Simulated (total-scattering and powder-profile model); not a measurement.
# Distances between atoms in TiNi: the function G(r)

TiNi, cubic, space group Pm3̄m (No. 221); a = 3.015 Å. The reduced pair distribution function G(r) below was computed from this structure for X-rays, with data up to Q = 22 Å⁻¹.

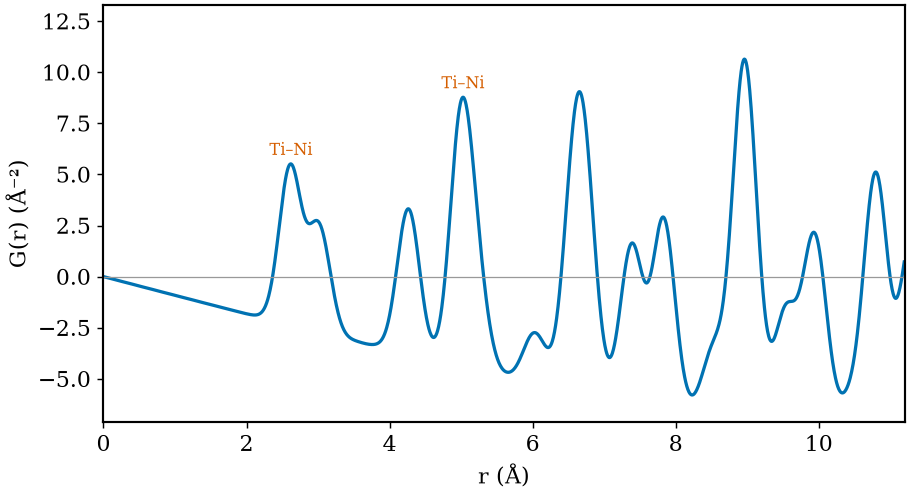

The first peak, at 2.62 Å, comes from Ti–Ni pairs: in the structure Ti has eight Ni neighbours at 2.61 Å. Next come Ni–Ni pairs at 3.02 Å and Ti–Ti pairs at 3.02 Å. Below the first distance there are no pairs, so G(r) falls along −4πρ₀r, here with ρ₀ = 0.073 atoms/Å³.

| pair | distance (Å) | neighbours per first atom |
| --- | --- | --- |
| Ti–Ni | 2.61 | 8 |
| Ni–Ni | 3.02 | 6 |
| Ti–Ti | 3.02 | 6 |
| Ni–Ni | 4.26 | 12 |
| Ti–Ti | 4.26 | 12 |
| Ti–Ni | 5.00 | 24 |
| Ni–Ni | 5.22 | 8 |
